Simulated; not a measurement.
# BiF3: one candidate structure, part 2 of 3

Where does BiF3 go from the start given, structure reported for this formula (Pnma, No. 62)?

DFT PBE, scalar-relativistic, plane waves, PAW. The steps go on from the part before.

**3. A loose first relaxation**

input.yaml, as its differences from that of step 2:

```diff
@@ -35 +35,6 @@
   eigenvalues: true
+relax:
+  adjacent_minimum: "off"
+  f_tol: 0.04
+  max_steps: 70
+  cell: { stress_tol: 0.4 }
```

Run with:

```bash
dft run input.yaml --threads 1 --pin off --max-ram 2560MiB --backend cpu --events-out ev --progress --plain --runs-dir out
```

Output:

```text
Warning: RAYON_NUM_THREADS=1 ignored (pool sized by the plan → 1); use --threads N
Engine: dft, aarch64-unknown-linux-gnu
Pseudopotentials: kind: paw
Pseudopotential: Bi, paw, valence charge 15, recommended cutoff 420 eV (normal), Bi.paw
Pseudopotential: F, paw, valence charge 7, recommended cutoff 420 eV (normal), F.paw
Functional definition: PBE
  parameter kappa = 0.804
  parameter beta = 0.06672455060314922
  exchange = pbe_x(kappa = kappa, mu = beta*pi^2/3)
  correlation = pbe_c(beta = beta)
Crystal: 16 atoms, lattice volume = 222.851 Å³
Basis set: ecut = 420 eV, 4335 PW (Γ), exchange–correlation on 90×96×72 points (8 copies of the dense FFT grid, shifted against one another)
Bands: 88, of which v1, the nominal top of the filled ones, is band 72 counted from 1 (71 counted from 0)
Symmetry: 8 space group operations
Space group: Pnma (ITA 62), of the structure as read, at distance tolerance 6.1e-5 Å
k-points: 27 of 64
Non-local potential: Bi, projectors of the file, l = 0: 2, l = 1: 2, l = 2: 2, l = 3: 2
Non-local potential: F, projectors of the file, l = 0: 2, l = 1: 2, l = 2: 1
PAW form: soft (Blöchl's): semilocal exchange-correlation on the pseudo side does not see the compensation charge
PAW one-centre angular grid: Bi, 590 points (default); XC on 64 Gauss nodes
PAW one-centre angular grid: F, 110 points (default); XC on 64 Gauss nodes
Initial density: superposition of atomic densities (neutral atoms: chi_scale 0, normalization atom), corrected by the library's trained network
Initial wavefunctions: pseudopotential atomic-orbital guess
Functional: x = pbe(κ = 0.804, μ = 0.2195149727645171), c = pbe(β = 0.06672455060314922)
SCF iter   1: F=—  HF=-59291.824424 eV  |F-HF|=—  |Δ(HF+E_count)|=         —  Δρ=1.89e-3  dr2=1.80e-3  ethr=1.77e-3  ⟨swp⟩=6.3  Hψ=9089  notcnv=0  defer=2
preconditioner: auto → Resta (q_TF=auto, 2.537 Å⁻¹)  ε∞=3.4  [insulator: Δε(μ)=4.793 eV  Ē_g=19.119 eV  σ=0.100 eV  W_gap=1.00  n_scr=62 (ndim 8)  ℏωp=29.8 eV  f_vac=0.072  D(μ)=0.00/eV (n_scr^D=0)  ε∞_Penn≈3.4]
SCF iter   2: F=—  HF=-59291.830071 eV  |F-HF|=—  |Δ(HF+E_count)|=   5.65e-3  Δρ=1.04e-3  dr2=5.51e-4  ethr=1.25e-6  ⟨swp⟩=3.0  Hψ=6121  notcnv=0  defer=8
SCF iter   3: F=—  HF=-59291.831193 eV  |F-HF|=—  |Δ(HF+E_count)|=   1.12e-3  Δρ=4.07e-4  dr2=2.41e-4  ethr=3.83e-7  ⟨swp⟩=2.0  Hψ=4041  notcnv=0  defer=8
SCF iter   4: F=—  HF=-59291.831176 eV  |F-HF|=—  |Δ(HF+E_count)|=   1.74e-5  Δρ=8.15e-5  dr2=6.99e-6  ethr=1.67e-7  ⟨swp⟩=2.0  Hψ=3088  notcnv=0  defer=8
SCF iter   5: F=—  HF=-59291.831419 eV  |F-HF|=—  |Δ(HF+E_count)|=   2.43e-4  Δρ=3.07e-5  dr2=1.42e-6  ethr=4.86e-9  ⟨swp⟩=2.0  Hψ=4052  notcnv=0  defer=8
SCF iter   6: F=—  HF=-59291.831421 eV  |F-HF|=—  |Δ(HF+E_count)|=   1.96e-6  Δρ=1.05e-5  dr2=1.44e-7  ethr=9.86e-10  ⟨swp⟩=2.6  Hψ=3854  notcnv=0  defer=8
SCF iter   7: F=-59291.831421 eV  HF=-59291.831421 eV  |F-HF|=2.13e-8  |Δ(HF+E_count)|=   1.58e-8  Δρ=5.64e-6  dr2=4.01e-8  ethr=6.94e-11  ⟨swp⟩=10.6  Hψ=11026  notcnv=0
SCF 1 converged in 7 iterations: F = -59291.831421 eV  dr2 = 4.01e-8
relax step   1: F+E_penalty+E_count = -59291.83142057 eV  Δ(F+E_penalty+E_count) = +0.000e0 eV  max|allowed force component| = 1.692e-1 eV/Å  Δτ_max = 0.0000 Å  P = +4.680 GPa  Ω = 222.851 Å³  (7 SCF iters, dr2 threshold 1.00e-7 eV, accepted)
Crystal: 16 atoms, lattice volume = 239.480 Å³
Basis set: ecut = 420 eV, 4701 PW (Γ), exchange–correlation on 90×96×72 points (8 copies of the dense FFT grid, shifted against one another)
Initial density: handed on by an earlier stage of this run
Initial wavefunctions: those handed on with the density
iter 1 solved again at ethr=1.02e-4 eV; its pass at ethr=3.10e-3 eV (dr2=1.46e-1 eV) is discarded
SCF iter   1: F=—  HF=-59291.892710 eV  |F-HF|=—  |Δ(HF+E_count)|=         —  Δρ=7.03e-3  dr2=1.42e-1  ethr=1.02e-4  ⟨swp⟩=1.2  Hψ=10443  notcnv=0
preconditioner: auto → Resta (q_TF=auto, 2.507 Å⁻¹)  ε∞=3.4  [insulator: Δε(μ)=4.703 eV  Ē_g=18.597 eV  σ=0.100 eV  W_gap=1.00  n_scr=62 (ndim 8)  ℏωp=28.8 eV  f_vac=0.108  D(μ)=0.00/eV (n_scr^D=0)  ε∞_Penn≈3.4]
SCF iter   2: F=—  HF=-59291.852409 eV  |F-HF|=—  |Δ(HF+E_count)|=   4.03e-2  Δρ=3.91e-3  dr2=3.65e-2  ethr=9.86e-5  ⟨swp⟩=3.0  Hψ=4583  notcnv=0
SCF iter   3: F=—  HF=-59291.841441 eV  |F-HF|=—  |Δ(HF+E_count)|=   1.10e-2  Δρ=1.84e-3  dr2=6.82e-3  ethr=2.53e-5  ⟨swp⟩=2.7  Hψ=4312  notcnv=0
SCF iter   4: F=—  HF=-59291.840035 eV  |F-HF|=—  |Δ(HF+E_count)|=   1.41e-3  Δρ=5.43e-4  dr2=7.08e-4  ethr=4.73e-6  ⟨swp⟩=2.1  Hψ=3388  notcnv=0
SCF iter   5: F=—  HF=-59291.840729 eV  |F-HF|=—  |Δ(HF+E_count)|=   6.94e-4  Δρ=1.76e-4  dr2=6.90e-5  ethr=4.92e-7  ⟨swp⟩=2.0  Hψ=3776  notcnv=0
SCF iter   6: F=—  HF=-59291.840766 eV  |F-HF|=—  |Δ(HF+E_count)|=   3.69e-5  Δρ=1.40e-4  dr2=2.72e-5  ethr=4.79e-8  ⟨swp⟩=2.1  Hψ=3522  notcnv=0
SCF iter   7: F=-59291.840772 eV  HF=-59291.840770 eV  |F-HF|=1.54e-6  |Δ(HF+E_count)|=   4.20e-6  Δρ=2.01e-5  dr2=7.86e-7  ethr=1.11e-9  ⟨swp⟩=8.1  Hψ=12295  notcnv=0
SCF 2 converged in 7 iterations: F = -59291.840772 eV  dr2 = 7.86e-7
relax step   2: F+E_penalty+E_count = -59291.84077196 eV  Δ(F+E_penalty+E_count) = -9.351e-3 eV  max|allowed force component| = 1.153e-1 eV/Å  Δτ_max = 0.0393 Å  P = -3.135 GPa  Ω = 239.480 Å³  energy of the carried Pulay correction = -6.439e-2 eV  (7 SCF iters, dr2 threshold 1.60e-6 eV, accepted)
Crystal: 16 atoms, lattice volume = 233.192 Å³
Basis set: ecut = 420 eV, 4533 PW (Γ), exchange–correlation on 90×96×72 points (8 copies of the dense FFT grid, shifted against one another)
iter 1 solved again at ethr=1.35e-5 eV; its pass at ethr=3.10e-3 eV (dr2=1.95e-2 eV) is discarded
SCF iter   1: F=—  HF=-59291.938895 eV  |F-HF|=—  |Δ(HF+E_count)|=         —  Δρ=2.66e-3  dr2=1.92e-2  ethr=1.35e-5  ⟨swp⟩=1.9  Hψ=10164  notcnv=0
preconditioner: auto → Resta (q_TF=auto, 2.518 Å⁻¹)  ε∞=3.4  [insulator: Δε(μ)=4.690 eV  Ē_g=18.805 eV  σ=0.100 eV  W_gap=1.00  n_scr=62 (ndim 8)  ℏωp=29.2 eV  f_vac=0.084  D(μ)=0.00/eV (n_scr^D=0)  ε∞_Penn≈3.4]
SCF iter   2: F=—  HF=-59291.933234 eV  |F-HF|=—  |Δ(HF+E_count)|=   5.66e-3  Δρ=1.47e-3  dr2=4.81e-3  ethr=1.34e-5  ⟨swp⟩=2.1  Hψ=4320  notcnv=0
SCF iter   3: F=—  HF=-59291.931696 eV  |F-HF|=—  |Δ(HF+E_count)|=   1.54e-3  Δρ=6.53e-4  dr2=8.47e-4  ethr=3.34e-6  ⟨swp⟩=2.1  Hψ=4010  notcnv=0
SCF iter   4: F=—  HF=-59291.931990 eV  |F-HF|=—  |Δ(HF+E_count)|=   2.93e-4  Δρ=1.93e-4  dr2=8.76e-5  ethr=5.88e-7  ⟨swp⟩=2.0  Hψ=3295  notcnv=0
SCF iter   5: F=—  HF=-59291.931987 eV  |F-HF|=—  |Δ(HF+E_count)|=   2.79e-6  Δρ=5.73e-5  dr2=6.94e-6  ethr=6.08e-8  ⟨swp⟩=2.4  Hψ=4071  notcnv=0
SCF iter   6: F=—  HF=-59291.931992 eV  |F-HF|=—  |Δ(HF+E_count)|=   4.88e-6  Δρ=5.34e-5  dr2=4.00e-6  ethr=1.11e-9  ⟨swp⟩=8.0  Hψ=10852  notcnv=0
SCF iter   7: F=-59291.931992 eV  HF=-59291.931992 eV  |F-HF|=1.73e-7  |Δ(HF+E_count)|=   7.89e-8  Δρ=6.79e-6  dr2=9.06e-8  ethr=1.11e-9  ⟨swp⟩=3.0  Hψ=7851  notcnv=0
SCF 3 converged in 7 iterations: F = -59291.931992 eV  dr2 = 9.06e-8
relax step   3: F+E_penalty+E_count = -59291.93199174 eV  Δ(F+E_penalty+E_count) = -9.122e-2 eV  max|allowed force component| = 6.276e-2 eV/Å  Δτ_max = 0.0119 Å  P = -0.259 GPa  Ω = 233.192 Å³  energy of the carried Pulay correction = -4.060e-2 eV  (7 SCF iters, dr2 threshold 1.60e-6 eV, accepted)
[... 11 lines left out ...]
relax step   4: F+E_penalty+E_count = -59291.93521968 eV  Δ(F+E_penalty+E_count) = -3.228e-3 eV  max|allowed force component| = 7.105e-2 eV/Å  Δτ_max = 0.0397 Å  P = -0.073 GPa  Ω = 233.729 Å³  energy of the carried Pulay correction = -4.266e-2 eV  (6 SCF iters, dr2 threshold 1.04e-6 eV, accepted)
[... 11 lines left out ...]
relax step   5: F+E_penalty+E_count = -59291.93998958 eV  Δ(F+E_penalty+E_count) = -4.770e-3 eV  max|allowed force component| = 8.068e-2 eV/Å  Δτ_max = 0.0111 Å  P = +0.161 GPa  Ω = 233.853 Å³  energy of the carried Pulay correction = -4.313e-2 eV  (6 SCF iters, dr2 threshold 4.66e-7 eV, accepted)
[... 11 lines left out ...]
relax step   6: F+E_penalty+E_count = -59291.94975696 eV  Δ(F+E_penalty+E_count) = -9.767e-3 eV  max|allowed force component| = 2.635e-2 eV/Å  Δτ_max = 0.0393 Å  P = +0.102 GPa  Ω = 234.182 Å³  energy of the carried Pulay correction = -4.439e-2 eV  (6 SCF iters, dr2 threshold 4.07e-7 eV, accepted)
[... 10 lines left out ...]
relax step   7: F+E_penalty+E_count = -59292.01813326 eV  Δ(F+E_penalty+E_count) = -6.838e-2 eV  max|allowed force component| = 2.678e-2 eV/Å  Δτ_max = 0.0000 Å  P = +0.656 GPa  Ω = 234.182 Å³  stress off target by 8.20e-1 GPa  SCF on the basis re-selected at this cell (its energy is not comparable with the rows above)  (6 SCF iters)
[... 12 lines left out ...]
relax step   8: F+E_penalty+E_count = -59292.01855789 eV  Δ(F+E_penalty+E_count) = -4.246e-4 eV  max|allowed force component| = 8.124e-3 eV/Å  Δτ_max = 0.0252 Å  P = +0.147 GPa  Ω = 236.942 Å³  energy of the carried Pulay correction = -1.123e-2 eV  (6 SCF iters, dr2 threshold 1.60e-6 eV, accepted)
iter 1 solved again at ethr=1.76e-7 eV; its pass at ethr=3.10e-3 eV (dr2=2.53e-4 eV) is discarded
SCF iter   1: F=—  HF=-59292.029491 eV  |F-HF|=—  |Δ(HF+E_count)|=         —  Δρ=1.82e-4  dr2=8.83e-6  ethr=1.76e-7  ⟨swp⟩=4.3  Hψ=16098  notcnv=0
preconditioner: auto → Resta (q_TF=auto, 2.511 Å⁻¹)  ε∞=3.4  [insulator: Δε(μ)=4.659 eV  Ē_g=18.769 eV  σ=0.100 eV  W_gap=1.00  n_scr=64 (ndim 8)  ℏωp=28.9 eV  f_vac=0.102  D(μ)=0.00/eV (n_scr^D=0)  ε∞_Penn≈3.4]
SCF iter   2: F=—  HF=-59292.030505 eV  |F-HF|=—  |Δ(HF+E_count)|=   1.01e-3  Δρ=8.44e-5  dr2=2.49e-6  ethr=6.13e-9  ⟨swp⟩=2.0  Hψ=4003  notcnv=0
SCF iter   3: F=—  HF=-59292.030616 eV  |F-HF|=—  |Δ(HF+E_count)|=   1.12e-4  Δρ=3.58e-5  dr2=3.14e-7  ethr=1.73e-9  ⟨swp⟩=2.7  Hψ=3432  notcnv=0
SCF iter   4: F=-59292.030637 eV  HF=-59292.030637 eV  |F-HF|=6.13e-9  |Δ(HF+E_count)|=   2.06e-5  Δρ=2.14e-6  dr2=8.58e-9  ethr=7.11e-12  ⟨swp⟩=6.1  Hψ=12512  notcnv=0
SCF 9 converged in 4 iterations: F = -59292.030637 eV  dr2 = 8.58e-9
relax step   9: F+E_penalty+E_count = -59292.03063688 eV  Δ(F+E_penalty+E_count) = -1.208e-2 eV  max|allowed force component| = 8.100e-3 eV/Å  Δτ_max = 0.0000 Å  P = +0.191 GPa  Ω = 236.942 Å³  stress off target by 3.77e-1 GPa  SCF on the basis re-selected at this cell (its energy is not comparable with the rows above)  (4 SCF iters)
basis re-selected at this cell: Δ(F+E_penalty+E_count) = -1.208e-2 eV, ΔP = +0.044 GPa vs the last step (what re-selecting the basis moved, of the pressure what is left beyond the Pulay correction that the steps carried, after the strain that the cell walked since its last selection, with what the two solves' SCF thresholds leave and, on support functions, any second-order correction that the steps lacked; it is no measure of the basis error at this ecutwfc). This SCF's stress stands 3.77e-1 GPa from its target on what of the cell is left free (relax.cell.stress_tol is 4.00e-1 GPa) and its largest allowed force component is 8.10e-3 eV/Å (relax.f_tol is 4.00e-2 eV/Å): within both
SCF converged after 4 iterations
Free energy (F): -59292.030637 eV
Harris-Foulkes:  -59292.030637 eV  (|F-HF|=6.13e-9)
Internal energy: -59292.030637 eV  (E = F + TS)
E sigma→0 (E₀):  -59292.030637 eV
Fermi energy:    7.487211 eV
--- Per-component energies (eV) ---
  E_band       = -830.318732
  E_kinetic    = 3671.769910
  E_local      = -12600.946205  (includes V_loc(G=0)·N_el)
  E_nonlocal   = 3142.380206
  E_hartree    = 4350.176949
  E_xc         = -1567.288816
  E_vxc        = -1808.080598  (∫ρ·V_xc dr)
  E_paw        = -45055.071998  (= ΣΔE_a)
  E_vpaw       = -1935.820090  (= ΣTr[D̂ρ^β])
  E_aug_tail   = 0.022852  (compensation charges beyond the density's cutoff)
  E_ewald      = -11233.073533
  E_smearing   = -0.000000  (= −TS)
  E_closure    = -0.000000  (closes the sum)
  Σ components = -59292.030637   (vs F -59292.030637, Δ=0.00e0)
--- Forces (eV/Å), atoms counted from 1 ---
  atom   1  Bi     0.00545403     0.00000000     0.00758174
  atom   2  Bi    -0.00545403    -0.00000000     0.00758174
  atom   3  Bi     0.00545403     0.00000000    -0.00758174
  atom   4  Bi    -0.00545403     0.00000000    -0.00758174
  atom   5  F     -0.00263524     0.00097000     0.00081158
  atom   6  F      0.00263524    -0.00097000     0.00081158
  atom   7  F     -0.00263524    -0.00097000    -0.00081158
  atom   8  F      0.00263524     0.00097000    -0.00081158
  atom   9  F      0.00263524    -0.00097000    -0.00081158
  atom  10  F     -0.00263524     0.00097000    -0.00081158
  atom  11  F      0.00263524     0.00097000     0.00081158
  atom  12  F     -0.00263524    -0.00097000     0.00081158
  atom  13  F      0.00139016    -0.00000000     0.00810025
  atom  14  F     -0.00139016    -0.00000000     0.00810025
  atom  15  F      0.00139016     0.00000000    -0.00810025
  atom  16  F     -0.00139016     0.00000000    -0.00810025
  max |Σ_I F_I| component: 8.67e-19 eV/Å
--- Stress (GPa, compression-positive) ---
        0.049629       0.000000       0.000000
        0.000000       0.145011      -0.000000
        0.000000      -0.000000       0.377126
  P = ⅓ Tr σ = 0.1906 GPa (1.906 kbar)
--- Band table (eV; the first three rows and the last of 27) ---
  k-point 0: bands = ["-16.7788", "-16.7626", "-16.5567", "-16.4320", "-16.3971", "-16.3668", "-16.3656", "-16.3616", "-16.2703", "-16.2325", "-16.0637", "-16.0284", "-16.0181", "-16.0146", "-16.0108", "-16.0055", "-15.9991", "-15.9983", "-15.9852", "-15.9500", "-15.9343", "-15.6624", "-15.6409", "-15.5427", "-15.4771", "-15.0460", "-15.0422", "-15.0275", "-15.0177", "-14.8728", "-14.7311", "-14.6984", "-4.1300", "-3.8473", "-3.4371", "-1.7849", "0.7659", "0.9378", "0.9451", "1.0026", "1.7078", "1.7211", "1.7335", "2.0673", "2.0723", "2.2538", "2.2792", "2.4320", "2.5081", "2.6951", "2.7123", "2.7467", "2.7980", "2.8297", "3.0747", "3.1751", "3.2314", "3.2824", "3.3659", "3.4094", "3.5070", "3.5757", "3.6148", "3.8978", "3.9184", "3.9434", "3.9487", "3.9879", "4.1363", "4.8357", "5.0065", "5.1343", "9.8157", "10.1389", "10.6124", "10.6368", "11.0957", "11.8816", "12.0648", "12.1349", "12.4709", "12.5576", "12.9986", "13.3627", "15.0825", "17.0043", "17.0489", "17.0955"]
  k-point 1: bands = ["-16.7486", "-16.7341", "-16.5251", "-16.4393", "-16.4009", "-16.3744", "-16.3692", "-16.3454", "-16.3257", "-16.2809", "-16.1185", "-16.0742", "-16.0186", "-16.0101", "-16.0080", "-16.0052", "-16.0046", "-15.9980", "-15.9703", "-15.9534", "-15.9248", "-15.7458", "-15.5375", "-15.3820", "-15.3397", "-15.1250", "-15.0536", "-15.0357", "-14.9901", "-14.8825", "-14.8029", "-14.7744", "-3.9717", "-3.8821", "-3.4648", "-2.2583", "0.8624", "0.9732", "1.0217", "1.1447", "1.4257", "1.6880", "1.9787", "2.0337", "2.2163", "2.2748", "2.3372", "2.3763", "2.4680", "2.6206", "2.7637", "2.9123", "2.9508", "3.0922", "3.1559", "3.2450", "3.2717", "3.3203", "3.3551", "3.4521", "3.4535", "3.5549", "3.6561", "3.6681", "3.8564", "3.9201", "3.9544", "4.0630", "4.1422", "4.6051", "4.8543", "4.9661", "9.8566", "10.3244", "10.5033", "10.7085", "11.3847", "11.5629", "11.8258", "12.1137", "12.1833", "12.7497", "12.7553", "13.0369", "16.2066", "17.4612", "17.6102", "17.8643"]
  k-point 2: bands = ["-16.6979", "-16.6979", "-16.4855", "-16.4855", "-16.4328", "-16.4328", "-16.3919", "-16.3919", "-16.2407", "-16.2407", "-16.1423", "-16.1423", "-16.0186", "-16.0186", "-16.0078", "-16.0078", "-16.0046", "-16.0046", "-15.9615", "-15.9615", "-15.8735", "-15.8735", "-15.3168", "-15.3168", "-15.1982", "-15.1982", "-15.0345", "-15.0345", "-14.9293", "-14.9293", "-14.9173", "-14.9173", "-3.8860", "-3.8860", "-3.0661", "-3.0661", "0.9451", "0.9451", "1.2428", "1.2428", "1.3458", "1.3458", "2.1656", "2.1656", "2.2095", "2.2095", "2.4087", "2.4087", "2.6563", "2.6563", "2.8861", "2.8861", "3.2537", "3.2537", "3.2783", "3.2783", "3.2902", "3.2902", "3.3797", "3.3797", "3.5012", "3.5012", "3.5767", "3.5767", "3.8273", "3.8273", "4.1237", "4.1237", "4.2185", "4.2185", "4.6682", "4.6682", "10.1470", "10.1470", "10.9519", "10.9519", "10.9773", "10.9773", "12.0149", "12.0149", "12.5415", "12.5415", "12.6048", "12.6048", "17.7983", "17.7983", "17.8199", "17.8199"]
  k-point 26: bands = ["-16.6480", "-16.6480", "-16.6480", "-16.6480", "-16.3997", "-16.3997", "-16.3997", "-16.3997", "-16.1524", "-16.1524", "-16.1524", "-16.1524", "-16.0066", "-16.0066", "-16.0066", "-16.0066", "-15.9690", "-15.9690", "-15.9690", "-15.9690", "-15.5943", "-15.5943", "-15.5943", "-15.5943", "-15.2376", "-15.2376", "-15.2376", "-15.2376", "-14.8232", "-14.8232", "-14.8232", "-14.8232", "-3.4425", "-3.4425", "-3.4425", "-3.4425", "1.0035", "1.0035", "1.0035", "1.0035", "1.4765", "1.4765", "1.4765", "1.4765", "2.2445", "2.2445", "2.2445", "2.2445", "2.9669", "2.9669", "2.9669", "2.9669", "3.3019", "3.3019", "3.3019", "3.3019", "3.4208", "3.4208", "3.4208", "3.4208", "3.6283", "3.6283", "3.6283", "3.6283", "3.8829", "3.8829", "3.8829", "3.8829", "4.6646", "4.6646", "4.6646", "4.6646", "9.9917", "9.9917", "9.9917", "9.9917", "11.7214", "11.7214", "11.7214", "11.7214", "12.8685", "12.8685", "12.8685", "12.8685", "17.5434", "17.5434", "17.5434", "17.5434"]
--- Relaxed structure (7 steps of the walk, 7 accepted, 2 SCFs on fresh bases) ---
  F+E_penalty+E_count = -59292.03063688 eV   max|allowed force component| = 8.100e-3 eV/Å   (the final SCF, on the basis selected at the relaxed cell)
  cell:  # Å, volume = 236.9419 Å³
    - [6.572849136893855, 1.1255583406830087e-32, -1.7899326432294347e-17]
    - [1.158807886710342e-32, 7.108952875565399, -3.3427719545875055e-33]
    - [-1.3207211721478625e-17, -2.3069143359428607e-33, 5.070872105585714]
  atoms:
    - { symbol: Bi, position: [0.3669593678301229, 0.25, 0.025480610036439977] }
    - { symbol: Bi, position: [0.13304063216987713, 0.75, 0.5254806100364399] }
    - { symbol: Bi, position: [0.8669593678301227, 0.25, 0.47451938996356] }
    - { symbol: Bi, position: [0.6330406321698774, 0.75, 0.9745193899635598] }
    - { symbol: F, position: [0.15885889311640405, 0.0596716765102794, 0.34962323723696936] }
    - { symbol: F, position: [0.3411411068835959, 0.940328323489721, 0.8496232372369691] }
    - { symbol: F, position: [0.6588588931164041, 0.4403283234897206, 0.1503767627630307] }
    - { symbol: F, position: [0.8411411068835959, 0.5596716765102795, 0.6503767627630306] }
    - { symbol: F, position: [0.8411411068835959, 0.940328323489721, 0.6503767627630306] }
    - { symbol: F, position: [0.6588588931164041, 0.0596716765102794, 0.1503767627630307] }
    - { symbol: F, position: [0.3411411068835959, 0.5596716765102795, 0.8496232372369691] }
    - { symbol: F, position: [0.15885889311640405, 0.4403283234897206, 0.34962323723696936] }
    - { symbol: F, position: [0.5441494519189526, 0.25, 0.6445013751682998] }
    - { symbol: F, position: [0.9558505480810473, 0.75, 0.14450137516829964] }
    - { symbol: F, position: [0.044149451918952566, 0.25, 0.8554986248317005] }
    - { symbol: F, position: [0.45585054808104736, 0.75, 0.3554986248317003] }
```

Wall time 4.9 min (1 thread of Arm Neoverse V2, shared host); peak memory 0.71 GiB.

Step by step:

```csv
step,energy from step 1 (eV/cell),largest force component (eV/Å),pressure (GPa),volume (Å³)
1,0.0000,0.1692,4.68,222.85
2,-0.0094,0.1153,-3.13,239.48
3,-0.1006,0.0628,-0.26,233.19
4,-0.1038,0.0711,-0.07,233.73
5,-0.1086,0.0807,0.16,233.85
6,-0.1183,0.0263,0.10,234.18
7,-0.1867,0.0268,0.66,234.18
8,-0.1871,0.0081,0.15,236.94
9,-0.1992,0.0081,0.19,236.94
```

Step 1 is the start. Steps 7, 9 each repeat the geometry before them on a plane-wave basis chosen anew, so the energy can jump there without any move.

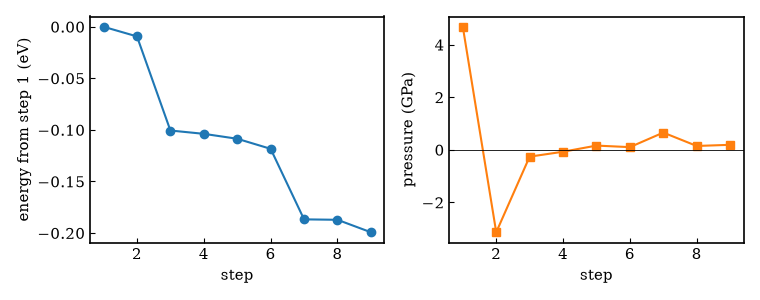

Energy and pressure along the relaxation.

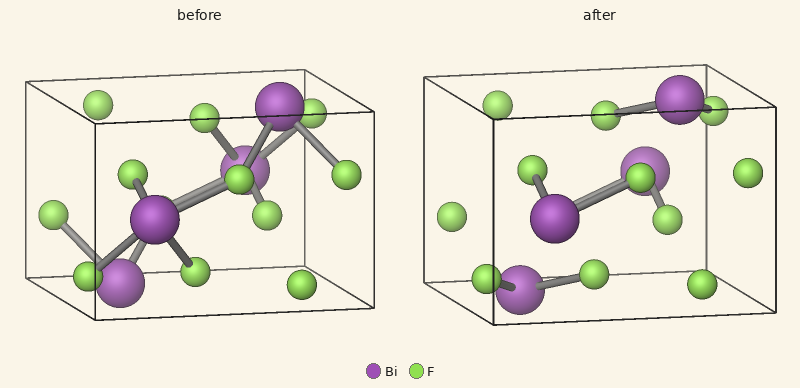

Before and after, at one scale.

|  | before | after | change |
| --- | --- | --- | --- |
| a (Å) | 6.561 | 6.573 | +0.2 % |
| b (Å) | 7.015 | 7.109 | +1.3 % |
| c (Å) | 4.841 | 5.071 | +4.7 % |
| volume (Å³/atom) | 13.93 | 14.81 | +6.3 % |
| shortest distance (Å) | 2.233 | 2.256 | +1.0 % |
| space group (0.01 Å) | Pnma | Pnma | same |

Forces and stress were held to the start's 8 operations: a distortion of lower symmetry was not tested.

[end of part 2 of 3]
